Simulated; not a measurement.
**Geometry relaxation, with input and output: Ga$_{2}$O$_{3}$**

- system: Ga$_{2}$O$_{3}$ (C2/m, 10 atoms in the cell)
- method: DFT LDA, scalar-relativistic, plane waves, PAW, no spin polarisation

The structure derives from an entry of the Crystallography Open Database. It belongs to a series of runs on one base structure; here: cell and atoms relaxed tightly for response.

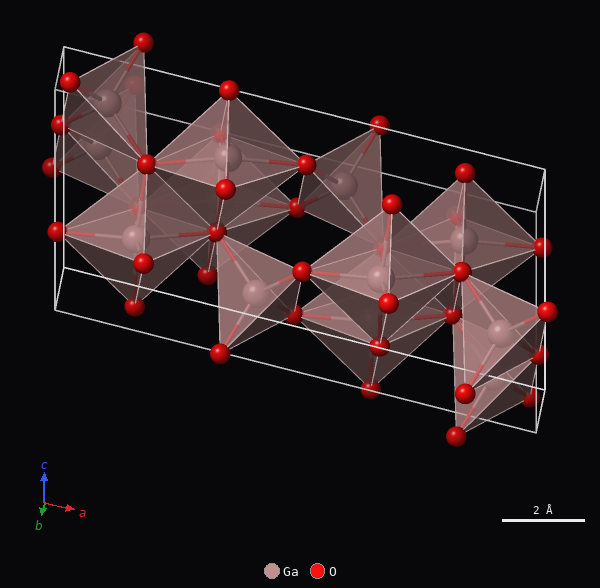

The structure as given in the input (polyhedral view of the cell 2 times as large as that of the calculation, set on its symmetry axes, seen at an oblique angle; polyhedra are completed across the faces of the cell). An atom can appear more than once, as a periodic image.

The input
```yaml
crystal:
  lattice:
    - [6.0673981515, -1.5078968466, 0.0056356166]
    - [6.0673981515, 1.5078968466, 0.0056356166]
    - [-1.3718057794, 0.0, 5.5851927785]
  atoms:
    - { symbol: Ga, position: [0.0906934722, 0.0906934722, 0.79505604] }
    - { symbol: Ga, position: [0.9093065278, 0.9093065278, 0.20494396] }
    - { symbol: Ga, position: [0.6588880332, 0.6588880332, 0.3143010993] }
    - { symbol: Ga, position: [0.3411119668, 0.3411119668, 0.6856989007] }
    - { symbol: O, position: [0.1656875703, 0.1656875703, 0.1093480071] }
    - { symbol: O, position: [0.8343124297, 0.8343124297, 0.8906519929] }
    - { symbol: O, position: [0.1730800078, 0.1730800078, 0.5622001072] }
    - { symbol: O, position: [0.8269199922, 0.8269199922, 0.4377998928] }
    - { symbol: O, position: [0.4964279672, 0.4964279672, 0.2557994552] }
    - { symbol: O, position: [0.5035720328, 0.5035720328, 0.7442005448] }
basis:
  ecutwfc: 420
kpoints:
  mp_grid: { grid: [10, 10, 6] }
hamiltonian:
  xc: lda
scf:
  occupations: { method: fixed }
output:
  forces: true
  stress: true
  eigenvalues: true
relax:
  adjacent_minimum: "off"
  f_tol: 0.001
  max_steps: 60
  cell: { stress_tol: 0.01 }
```

Command:
```bash
dft run input.yaml --threads 2 --pin off --max-ram 6144MiB --backend cpu --events-out ev --progress --plain --runs-dir out
```

Log
```
basis.fft_grid_basis auto: the FFT boxes are laid along the combinations [[1, -1, 0], [0, 1, 0], [0, 0, 1]] of the cell's own vectors, 3.016, 6.252 and 5.751 Å long. The dense box has 24×45×40 points. Along the cell's own vectors, as sized, it would have 45×45×40, 1.88 times as many. Of the 4 symmetry operations that the crystal satisfies within crystal.symmetry.tolerance (time reversal apart; of a slab, those that keep its plane) the dense box along the cell's own vectors carries 4, and the one as laid loses 2 of those. basis.fft_grid_basis: typed keeps the cell's own vectors: state it where this run's energies or levels are differenced outside the engine with another run's, or held beside a run that keeps those vectors.
Engine: dft, x86_64-unknown-linux-gnu
Pseudopotentials: kind: paw
Pseudopotential: Ga, paw, valence charge 13, recommended cutoff 420 eV (normal), Ga.paw
Pseudopotential: O, paw, valence charge 6, recommended cutoff 420 eV (normal), O.paw
Functional definition: SPW92
  exchange = slater_x
  correlation = pw_c
Crystal: 10 atoms, lattice volume = 102.221 Å³
Basis set: ecut = 420 eV, 1991 PW (Γ), FFT grids on a1−a2, a2, a3
Bands: 54, of which v1, the nominal top of the filled ones, is band 44 counted from 1 (43 counted from 0)
Symmetry: 4 space group operations
Space group: C2/m (ITA 12), of the structure as read, at distance tolerance 4.7e-5 Å
k-points: 172 of 600
Non-local potential: Ga, projectors of the file, l = 0: 2, l = 1: 2, l = 2: 3, l = 3: 1
Non-local potential: O, projectors of the file, l = 0: 2, l = 1: 2, l = 2: 1
PAW form: soft (Blöchl's): semilocal exchange-correlation on the pseudo side does not see the compensation charge
PAW frozen core: Ga, regenerated for the run's functional, and the local potential with it (the file was generated under x = pbe(κ = 0.804, μ = 0.2195149727645171), c = pbe(β = 0.06672455060314922))
PAW frozen core: O, regenerated for the run's functional, and the local potential with it (the file was generated under x = pbe(κ = 0.804, μ = 0.2195149727645171), c = pbe(β = 0.06672455060314922))
PAW one-centre angular grid: Ga, 590 points (default); XC on 64 Gauss nodes
PAW one-centre angular grid: O, 110 points (default); XC on 64 Gauss nodes
Initial density: superposition of atomic densities (neutral atoms: chi_scale 0, normalization atom), corrected by the library's trained network
Initial wavefunctions: pseudopotential atomic-orbital guess
Functional: x = slater, c = lda
SCF iter   1: F=—  HF=-18163.996593 eV  |F-HF|=—  |Δ(HF+E_count)|=         —  Δρ=1.92e-2  dr2=3.09e-1  ethr=1.77e-3  ⟨swp⟩=4.8  Hψ=29598  notcnv=0  defer=1363
preconditioner: auto → Resta (q_TF=auto, 2.661 Å⁻¹)  ε∞=4.8  [insulator: Δε(μ)=2.318 eV  Ē_g=17.770 eV  n_scr=34 (ndim 8)  ℏωp=34.5 eV  f_vac=0.011  ε∞_Penn≈4.8]
SCF iter   2: F=—  HF=-18163.906451 eV  |F-HF|=—  |Δ(HF+E_count)|=   9.01e-2  Δρ=4.17e-3  dr2=7.78e-3  ethr=3.51e-4  ⟨swp⟩=2.0  Hψ=13376  notcnv=0  defer=1374
SCF iter   3: F=—  HF=-18163.904486 eV  |F-HF|=—  |Δ(HF+E_count)|=   1.96e-3  Δρ=2.02e-3  dr2=2.22e-3  ethr=8.84e-6  ⟨swp⟩=2.4  Hψ=12826  notcnv=0  defer=1376
SCF iter   4: F=—  HF=-18163.903950 eV  |F-HF|=—  |Δ(HF+E_count)|=   5.36e-4  Δρ=5.32e-4  dr2=1.90e-4  ethr=2.52e-6  ⟨swp⟩=2.0  Hψ=13713  notcnv=0  defer=1376
SCF iter   5: F=—  HF=-18163.903817 eV  |F-HF|=—  |Δ(HF+E_count)|=   1.33e-4  Δρ=1.42e-4  dr2=1.46e-5  ethr=2.16e-7  ⟨swp⟩=2.0  Hψ=15451  notcnv=0  defer=721
SCF iter   6: F=—  HF=-18163.903824 eV  |F-HF|=—  |Δ(HF+E_count)|=   6.44e-6  Δρ=1.94e-5  dr2=3.20e-7  ethr=1.66e-8  ⟨swp⟩=2.0  Hψ=16215  notcnv=0  defer=651
SCF iter   7: F=—  HF=-18163.903824 eV  |F-HF|=—  |Δ(HF+E_count)|=   3.05e-8  Δρ=9.40e-6  dr2=7.02e-8  ethr=1.14e-10  ⟨swp⟩=11.1  Hψ=45221  notcnv=0
SCF iter   8: F=-18163.903824 eV  HF=-18163.903824 eV  |F-HF|=4.59e-9  |Δ(HF+E_count)|=   4.93e-8  Δρ=3.42e-6  dr2=8.55e-9  ethr=7.98e-11  ⟨swp⟩=4.0  Hψ=32243  notcnv=0
SCF 1 converged in 8 iterations: F = -18163.903824 eV  dr2 = 8.55e-9
  greatest PAW one-centre occupation: 0.998 electrons in one spin orbital (limit 2), on the Ga atom at site 3 (counted from 0), in its partial waves of l = 2
relax step   1: F+E_penalty+E_count = -18163.90382375 eV  Δ(F+E_penalty+E_count) = +0.000e0 eV  max|allowed force component| = 3.003e-4 eV/Å  Δτ_max = 0.0000 Å  P = -0.012 GPa  Ω = 102.221 Å³  (8 SCF iters, dr2 threshold 1.00e-7 eV, accepted)
Crystal: 10 atoms, lattice volume = 102.217 Å³
Initial density: handed on by an earlier stage of this run
Initial wavefunctions: those handed on with the density
iter 1 solved again at ethr=1.43e-10 eV; its pass at ethr=3.10e-3 eV (dr2=1.26e-7 eV) is discarded
SCF iter   1: F=—  HF=-18163.903855 eV  |F-HF|=—  |Δ(HF+E_count)|=         —  Δρ=1.93e-5  dr2=1.26e-7  ethr=1.43e-10  ⟨swp⟩=2.2  Hψ=32935  notcnv=0
preconditioner: auto → Resta (q_TF=auto, 2.661 Å⁻¹)  ε∞=4.7  [insulator: Δε(μ)=2.499 eV  Ē_g=17.818 eV  n_scr=34 (ndim 8)  ℏωp=34.5 eV  f_vac=0.007  ε∞_Penn≈4.7]
SCF iter   2: F=—  HF=-18163.903855 eV  |F-HF|=—  |Δ(HF+E_count)|=   2.82e-8  Δρ=9.34e-6  dr2=2.82e-8  ethr=1.43e-10  ⟨swp⟩=2.2  Hψ=14058  notcnv=0
SCF iter   3: F=—  HF=-18163.903855 eV  |F-HF|=—  |Δ(HF+E_count)|=   3.21e-9  Δρ=2.61e-6  dr2=4.19e-9  ethr=3.20e-11  ⟨swp⟩=2.9  Hψ=17881  notcnv=0
SCF iter   4: F=-18163.903855 eV  HF=-18163.903855 eV  |F-HF|=1.24e-10  |Δ(HF+E_count)|=  4.91e-10  Δρ=6.53e-7  dr2=4.20e-10  ethr=1.00e-12  ⟨swp⟩=5.0  Hψ=43381  notcnv=0
SCF 2 converged in 4 iterations: F = -18163.903855 eV  dr2 = 4.20e-10
relax step   2: F+E_penalty+E_count = -18163.90385497 eV  Δ(F+E_penalty+E_count) = -3.122e-5 eV  max|allowed force component| = 3.117e-4 eV/Å  Δτ_max = 0.0001 Å  P = -0.004 GPa  Ω = 102.217 Å³  energy of the carried Pulay correction = +3.087e-5 eV  (4 SCF iters, dr2 threshold 6.99e-10 eV, accepted)
Initial wavefunctions: pseudopotential atomic-orbital guess (no wavefunctions were taken with the density)
iter 1 solved again at ethr=2.92e-8 eV; its pass at ethr=3.10e-3 eV (dr2=2.57e-5 eV) is discarded
SCF iter   1: F=—  HF=-18163.903822 eV  |F-HF|=—  |Δ(HF+E_count)|=         —  Δρ=9.34e-7  dr2=5.37e-10  ethr=2.92e-8  ⟨swp⟩=3.4  Hψ=54318  notcnv=0  defer=1371
eigensolver tolerance schedule: the retry pair's looser diagonalisation over-reported the residual by 47897.37 of it (diagonalisation noise at 0.82 of the residual, at the tolerance the schedule requests for it); recorded, not acted on — ethr = c·dr2/N_el stays at c = 1.0e-1
preconditioner: auto → Resta (q_TF=auto, 2.661 Å⁻¹)  ε∞=4.7  [insulator: Δε(μ)=2.499 eV  Ē_g=17.821 eV  n_scr=34 (ndim 8)  ℏωp=34.5 eV  f_vac=0.007  ε∞_Penn≈4.7]
SCF iter   2: F=—  HF=-18163.903821 eV  |F-HF|=—  |Δ(HF+E_count)|=   7.16e-7  Δρ=5.02e-7  dr2=1.67e-10  ethr=1.00e-12  ⟨swp⟩=3.5  Hψ=21712  notcnv=0  defer=1074
SCF iter   3: F=—  HF=-18163.903821 eV  |F-HF|=—  |Δ(HF+E_count)|=  3.64e-12  Δρ=1.64e-7  dr2=2.62e-11  ethr=1.00e-12  ⟨swp⟩=1.0  Hψ=8641  notcnv=0  defer=1074
SCF iter   4: F=-18163.903821 eV  HF=-18163.903821 eV  |F-HF|=3.64e-12  |Δ(HF+E_count)|=  7.28e-12  Δρ=6.71e-8  dr2=3.82e-12  ethr=1.00e-12  ⟨swp⟩=10.8  Hψ=54220  notcnv=0
SCF 3 converged in 4 iterations: F = -18163.903821 eV  dr2 = 3.82e-12
relax step   3: F+E_penalty+E_count = -18163.90382102 eV  Δ(F+E_penalty+E_count) = +3.395e-5 eV  max|allowed force component| = 3.123e-4 eV/Å  Δτ_max = 0.0000 Å  P = -0.005 GPa  Ω = 102.217 Å³  stress off target by 5.67e-3 GPa  SCF on the basis re-selected at this cell (its energy is not comparable with the rows above)  (4 SCF iters)
```

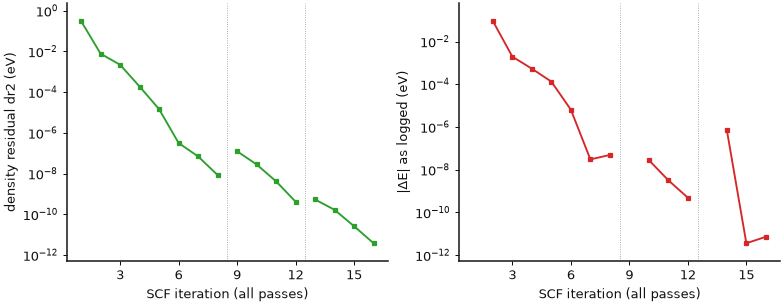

Convergence of the self-consistent field: density residual dr2 and size of the energy change against the SCF iteration. The dotted lines part the SCF passes of the relaxation: geometry steps, rejected trials and re-solves on a re-selected basis. The passes take 8, 4 and 4 iterations.

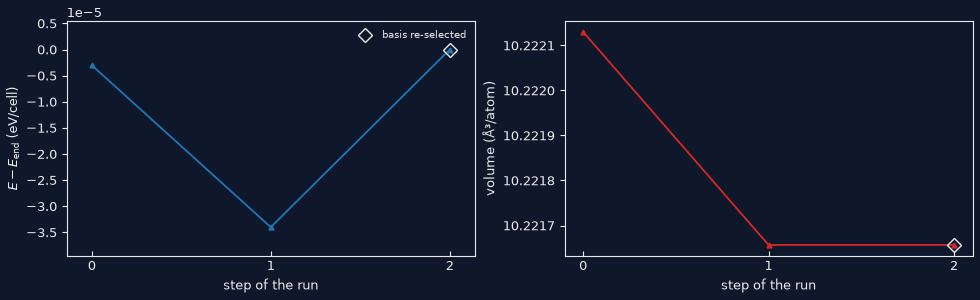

Progress of the relaxation, step by step (the first geometry is step 0 here and step 1 in the log). No atom moves by more than 0.005 Å. The lattice vectors keep their values. The space group stays C2/m (No. 12). Over 1 geometry step the energy falls by next to nothing (0.0 meV per cell of the calculation). Largest force component: 0.0003 eV/Å at the start, 0.00031 eV/Å at the end. Pressure: −0.01 GPa at the start and 0.00 GPa at the end. A last SCF at the same geometry on a re-selected plane-wave basis shifts the energy by +0.0 meV per cell of the calculation. (Atoms are counted from 1 in the order of the input.)

```
basis re-selected at this cell: Δ(F+E_penalty+E_count) = +3.395e-5 eV, ΔP = -0.000 GPa vs the last step (what re-selecting the basis moved, of the pressure what is left beyond the Pulay correction that the steps carried, after the strain that the cell walked since its last selection, with what the two solves' SCF thresholds leave and, on support functions, any second-order correction that the steps lacked; it is no measure of the basis error at this ecutwfc). This SCF's stress stands 5.67e-3 GPa from its target on what of the cell is left free (relax.cell.stress_tol is 1.00e-2 GPa) and its largest allowed force component is 3.12e-4 eV/Å (relax.f_tol is 1.00e-3 eV/Å): within both
SCF converged after 4 iterations
Free energy (F): -18163.903821 eV
Harris-Foulkes:  -18163.903821 eV  (|F-HF|=3.64e-12)
Internal energy: -18163.903821 eV  (E = F + TS)
E sigma→0 (E₀):  -18163.903821 eV
Fermi energy:    8.149602 eV
--- Per-component energies (eV) ---
  E_band       = -100.536196
  E_kinetic    = 1518.117424
  E_local      = -9009.798645  (includes V_loc(G=0)·N_el)
  E_nonlocal   = 2040.473676
  E_hartree    = 4039.495817
  E_xc         = -705.101572
  E_vxc        = -788.629832  (∫ρ·V_xc dr)
  E_paw        = -8572.141525  (= ΣΔE_a)
  E_vpaw       = -1939.705155  (= ΣTr[D̂ρ^β])
  E_aug_tail   = 0.014608  (compensation charges beyond the density's cutoff)
  E_ewald      = -7482.459052
  E_core_change = 7.495449  (= ΣΔE_core)
  E_smearing   = -0.000000  (= −TS)
  E_closure    = 0.000000  (closes the sum)
  Σ components = -18163.903821   (vs F -18163.903821, Δ=0.00e0)
--- Forces (eV/Å), atoms counted from 1 ---
  atom   1  Ga     0.00031230     0.00000000     0.00003602
  atom   2  Ga    -0.00031230    -0.00000000    -0.00003602
  atom   3  Ga    -0.00004602     0.00000000     0.00008361
  atom   4  Ga     0.00004602    -0.00000000    -0.00008361
  atom   5  O      0.00005017    -0.00000000    -0.00021272
  atom   6  O     -0.00005017     0.00000000     0.00021272
  atom   7  O     -0.00013101     0.00000000     0.00003175
  atom   8  O      0.00013101    -0.00000000    -0.00003175
  atom   9  O      0.00014818     0.00000000    -0.00003540
  atom  10  O     -0.00014818    -0.00000000     0.00003540
  max |Σ_I F_I| component: 0.00e0 eV/Å
--- Stress (GPa, compression-positive) ---
       -0.005418       0.000000      -0.000430
        0.000000      -0.003719      -0.000000
       -0.000430      -0.000000      -0.004946
  P = ⅓ Tr σ = -0.0047 GPa (-0.047 kbar)
--- Band table (eV; the first three rows and the last of 172) ---
  k-point 0: bands = ["-10.7633", "-9.4828", "-9.4692", "-9.3670", "-8.8376", "-8.8375", "-4.8920", "-4.8540", "-4.8480", "-4.8025", "-4.6580", "-4.6433", "-4.6426", "-4.6276", "-4.5739", "-4.4369", "-4.4253", "-4.4239", "-4.3774", "-4.3592", "-4.3378", "-4.3372", "-4.2757", "-4.1798", "-4.0067", "-3.9697", "0.9224", "2.0308", "3.2961", "3.8071", "4.4813", "5.3979", "5.4522", "5.8518", "6.0963", "6.2130", "6.4313", "6.5108", "7.1638", "7.4532", "7.4587", "7.6382", "7.8503", "8.1314", "10.6483", "13.8369", "14.7961", "14.9581", "15.8684", "16.8839", "17.5384", "17.5387", "19.2864", "20.4303"]
  k-point 1: bands = ["-10.7096", "-9.6038", "-9.4686", "-9.3115", "-8.8971", "-8.7897", "-4.8831", "-4.8551", "-4.8488", "-4.8012", "-4.7198", "-4.6574", "-4.6338", "-4.6149", "-4.5617", "-4.4492", "-4.4372", "-4.4227", "-4.4037", "-4.3445", "-4.3366", "-4.3295", "-4.2747", "-4.1575", "-4.0990", "-3.8266", "1.0509", "2.1636", "3.1358", "3.8516", "4.5371", "5.3725", "5.5928", "5.8180", "6.0369", "6.1423", "6.3261", "6.4965", "7.0159", "7.4660", "7.4718", "7.5313", "7.7864", "7.9061", "11.1215", "13.9746", "14.7831", "14.9777", "15.7278", "16.9049", "17.2179", "17.8680", "19.5364", "20.6033"]
  k-point 2: bands = ["-10.5702", "-9.8204", "-9.4804", "-9.2358", "-8.9403", "-8.7780", "-4.8619", "-4.8566", "-4.8508", "-4.7941", "-4.7912", "-4.7131", "-4.6104", "-4.5823", "-4.5598", "-4.4779", "-4.4682", "-4.4254", "-4.4092", "-4.3601", "-4.3344", "-4.2998", "-4.2730", "-4.1637", "-4.1129", "-3.6863", "1.4249", "2.4000", "2.8198", "3.8163", "4.7585", "5.4307", "5.4686", "5.8158", "6.0016", "6.0904", "6.1884", "6.5254", "6.7382", "6.9594", "7.4821", "7.5253", "7.6185", "7.8575", "12.0642", "13.8642", "14.7690", "15.1414", "15.7673", "16.2892", "17.6658", "18.0028", "19.8755", "20.1307"]
  k-point 171: bands = ["-10.3259", "-9.8544", "-9.6644", "-9.3391", "-9.0037", "-8.7207", "-4.8683", "-4.8625", "-4.8604", "-4.8404", "-4.7942", "-4.7927", "-4.6455", "-4.5854", "-4.5837", "-4.5558", "-4.4970", "-4.4898", "-4.4052", "-4.4024", "-4.3314", "-4.3208", "-4.2703", "-4.2376", "-3.6630", "-3.4503", "2.2643", "2.5780", "2.8040", "3.3650", "4.3682", "4.8575", "5.0682", "5.3505", "5.6555", "5.8833", "6.2745", "6.8521", "7.2508", "7.4177", "7.4744", "7.5340", "7.5378", "8.1340", "13.4208", "13.4953", "14.4663", "14.7462", "15.0469", "15.6170", "17.8323", "18.3181", "19.8352", "20.1967"]
--- Relaxed structure (2 steps of the walk, 2 accepted, 1 SCFs on fresh bases) ---
  F+E_penalty+E_count = -18163.90382102 eV   max|allowed force component| = 3.123e-4 eV/Å   (the final SCF, on the basis selected at the relaxed cell)
  cell:  # Å, volume = 102.2165 Å³
    - [6.067263822042622, -1.5078997263418619, 0.005646681101688068]
    - [6.067263822042622, 1.5078997263418619, 0.005646681101688068]
    - [-1.3717650850163496, 1.7052350087488092e-34, 5.585044129772807]
  atoms:
    - { symbol: Ga, position: [0.09069309812299758, 0.09069309812299758, 0.7950576787453095] }
    - { symbol: Ga, position: [0.9093069018770025, 0.9093069018770025, 0.20494232125469036] }
    - { symbol: Ga, position: [0.658890975648198, 0.658890975648198, 0.3142962756731872] }
    - { symbol: Ga, position: [0.34110902435180196, 0.34110902435180196, 0.6857037243268127] }
    - { symbol: O, position: [0.16569762764815166, 0.16569762764815166, 0.10934696111444754] }
    - { symbol: O, position: [0.8343023723518482, 0.8343023723518482, 0.8906530388855525] }
    - { symbol: O, position: [0.1730768557150737, 0.1730768557150737, 0.5621921833968004] }
    - { symbol: O, position: [0.8269231442849262, 0.8269231442849262, 0.4378078166031995] }
    - { symbol: O, position: [0.4964289188376094, 0.4964289188376094, 0.2557875169391851] }
    - { symbol: O, position: [0.5035710811623906, 0.5035710811623906, 0.7442124830608146] }
```

Trajectory as extended XYZ (Å, eV, eV/Å), 3 frames, from step=1 to step=3
```
10
Lattice="6.0674 -1.5079 0.0056 6.0674 1.5079 0.0056 -1.3718 0.0000 5.5852" Properties=species:S:1:pos:R:3:forces:R:3 step=1 energy=-18163.90382 pressure_GPa=-0.01
Ga    0.0099    0.0000    4.4416    0.0003   0.0000   0.0002
Ga   10.7531    0.0000    1.1549   -0.0003   0.0000  -0.0002
Ga    7.5643    0.0000    1.7629    0.0001   0.0000   0.0000
Ga    3.1987    0.0000    3.8336   -0.0001   0.0000   0.0000
O     1.8606    0.0000    0.6126    0.0002   0.0000  -0.0002
O     8.9024    0.0000    4.9839   -0.0002   0.0000   0.0002
O     1.3291    0.0000    3.1419   -0.0001   0.0000  -0.0001
O     9.4339    0.0000    2.4545    0.0001   0.0000   0.0001
O     5.6731    0.0000    1.4343    0.0002   0.0000  -0.0002
O     5.0898    0.0000    4.1622   -0.0002   0.0000   0.0002
10
Lattice="6.0673 -1.5079 0.0056 6.0673 1.5079 0.0056 -1.3718 0.0000 5.5850" Properties=species:S:1:pos:R:3:forces:R:3 step=2 energy=-18163.90386 pressure_GPa=-0.00
Ga    0.0099    0.0000    4.4415    0.0003   0.0000   0.0000
Ga   10.7529    0.0000    1.1549   -0.0003   0.0000   0.0000
Ga    7.5642    0.0000    1.7628   -0.0001   0.0000   0.0001
Ga    3.1986    0.0000    3.8335    0.0001   0.0000  -0.0001
O     1.8607    0.0000    0.6126    0.0001   0.0000  -0.0002
O     8.9021    0.0000    4.9838   -0.0001   0.0000   0.0002
O     1.3290    0.0000    3.1418   -0.0001   0.0000   0.0000
O     9.4338    0.0000    2.4545    0.0001   0.0000   0.0000
O     5.6730    0.0000    1.4342    0.0001   0.0000   0.0000
O     5.0897    0.0000    4.1621   -0.0001   0.0000   0.0000
10
Lattice="6.0673 -1.5079 0.0056 6.0673 1.5079 0.0056 -1.3718 0.0000 5.5850" Properties=species:S:1:pos:R:3:forces:R:3 step=3 energy=-18163.90382 pressure_GPa=-0.00
Ga    0.0099    0.0000    4.4415    0.0003   0.0000   0.0000
Ga   10.7529    0.0000    1.1549   -0.0003   0.0000   0.0000
Ga    7.5642    0.0000    1.7628    0.0000   0.0000   0.0001
Ga    3.1986    0.0000    3.8335    0.0000   0.0000  -0.0001
O     1.8607    0.0000    0.6126    0.0001   0.0000  -0.0002
O     8.9021    0.0000    4.9838   -0.0001   0.0000   0.0002
O     1.3290    0.0000    3.1418   -0.0001   0.0000   0.0000
O     9.4338    0.0000    2.4545    0.0001   0.0000   0.0000
O     5.6730    0.0000    1.4342    0.0001   0.0000   0.0000
O     5.0897    0.0000    4.1621   -0.0001   0.0000   0.0000
```

Key numbers

| quantity | value |
| --- | --- |
| outcome | converged |
| space group (tolerance 0.01 Å) | C2/m (12) |
| electrons treated | 88 |
| free energy | −18163.9038 eV |
| Fermi energy | 8.150 eV |
| gap on the k-point mesh | 2.50 eV |
| pressure | 0.00 GPa |
| final volume | 102.22 Å³ |
| largest force (length of the vector) at the end | under 0.001 eV/Å |
| final cell | a = 6.252 Å, b = 6.252 Å, c = 5.751 Å, α = 103.33°, β = 103.33°, γ = 27.91° |
| hardware | 2 threads of AMD EPYC (Zen 5), 32 GiB of memory available, shared host |
| wall time | 28 s (CPU time 55 s) |
| peak memory | 0.93 GiB |
